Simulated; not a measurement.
# Single-point calculation, with input and output: Al3Cl9 (charge −1)

System: Al3Cl9, charge −1, multiplicity 2.
Method: UKS PBE0-D4/def2-SVP.

The geometry comes from this level: PBE-D4/def2-SVP.

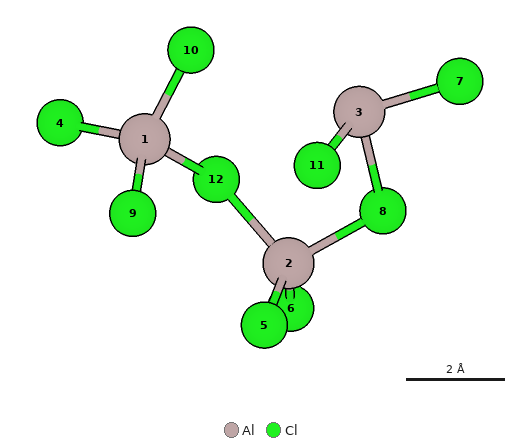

The input geometry (ball-and-stick view, seen at a tilt; atoms are numbered from 1 in the order of the input). Sticks mark near contacts.

Results in brief

| quantity | value |
| --- | --- |
| outcome | converged |
| total energy | −132428.8613 eV |
| mean-field energy | −132428.0726 eV |
| dispersion energy | −0.7887 eV |
| ⟨S²⟩ | 0.751 |
| SCF solution under orbital rotations | stable |
| HOMO (either spin) | −2.60 eV |
| LUMO (either spin) | 0.71 eV |
| hardware | 4 threads of Arm Neoverse V2, 23 GiB of memory available, shared host |
| wall time | 15 s (CPU time 55 s) |
| peak memory | 1.4 GiB |

The input
```yaml
crystal:
  periodic: [false, false, false]
  atoms:
    - {symbol: Al, position_ang: [0.759210, 1.630200, -1.737802]}
    - {symbol: Al, position_ang: [-0.629337, 0.452723, 1.957052]}
    - {symbol: Al, position_ang: [-0.597457, -2.433203, -0.581842]}
    - {symbol: Cl, position_ang: [0.166993, 3.542901, -2.496345]}
    - {symbol: Cl, position_ang: [1.379497, 0.518141, 2.601145]}
    - {symbol: Cl, position_ang: [-2.031525, 1.522002, 3.157231]}
    - {symbol: Cl, position_ang: [-1.195039, -4.516573, -0.398442]}
    - {symbol: Cl, position_ang: [-1.425805, -1.605279, 1.708558]}
    - {symbol: Cl, position_ang: [2.631641, 1.620398, -0.740885]}
    - {symbol: Cl, position_ang: [0.364048, 0.041517, -3.115255]}
    - {symbol: Cl, position_ang: [1.511456, -2.119142, -0.239186]}
    - {symbol: Cl, position_ang: [-0.933691, 1.346313, -0.114238]}
basis:
  gaussian: {orbitals: def2-SVP, initial_orbitals: start.molden}
total_charge: -1
magnetization: {spin_polarized: true, initial_magnetization: 1}
hamiltonian: {xc: pbe0, dispersion: d4}
scf: {omitted_lower_state_checks: [starts]}
output: {orbitals: {seedname: orbitals}}
```

Run as:
```bash
dft run in.yaml --threads 4 --pin off --events-out ev --progress --plain --max-ram 6963MiB
```

The program's output
```
Functional definition: PBE0
  name "PBE0"
  cite "Adamo & Barone, J. Chem. Phys. 110, 6158 (1999) doi:10.1063/1.478522"
  cite "Perdew, Burke & Ernzerhof, Phys. Rev. Lett. 77, 3865 (1996) doi:10.1103/PhysRevLett.77.3865"
  parent pbe
  parameter a = 0.25
  parameter kappa = 0.804
  parameter beta = 0.06672455060314922
  exchange = (1 - a)*pbe_x(kappa = kappa, mu = beta*pi^2/3) + a*exact_x
  correlation = pbe_c(beta = beta)
these checks for a lower state are left out or cut short: starts
1910 factors; integrals over basis functions are off by at most 9.3e-4 eV
mean field evaluation 1: about -132427.6372 eV, gradient 8.8e0 eV
mean field evaluation 2: about -132427.8286 eV, gradient 2.4e-1 eV
mean field evaluation 4: about -132428.0725 eV, gradient 2.6e-3 eV
mean field -132428.07253703 eV, -4866.6419027644 hartree, gradient 4.5e-5 eV, S^2 0.751313; 0 other end points of the search recorded, 0 dependent functions left out
reference -132428.07258050 eV, -4866.6419043617 hartree; 97, 96 occupied and 119, 120 virtual orbitals, 1910 factors
Total energy: -132428.86127070 eV, -4866.6708881920 hartree
Checks for a lower state left out: starts
```

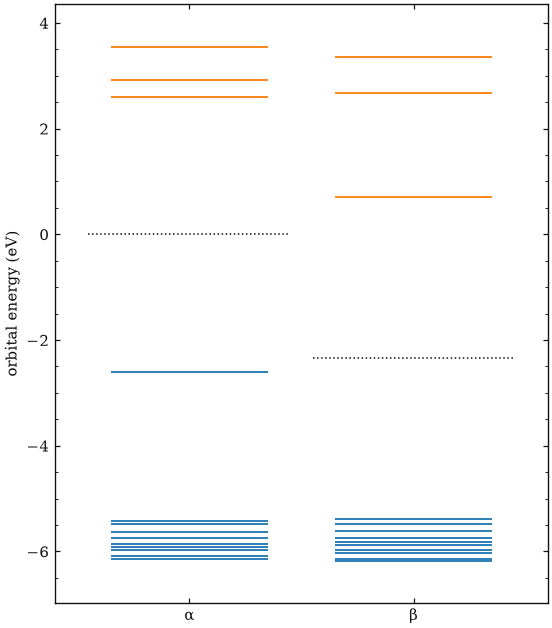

Orbital energies near the frontier for α and β spins; the dotted line parts filled from empty levels, and levels within 0.02 eV of each other stand side by side. α: highest filled −2.60 eV, lowest empty 2.61 eV, 5.21 eV apart; β: highest filled −5.38 eV, lowest empty 0.71 eV, 6.09 eV apart.
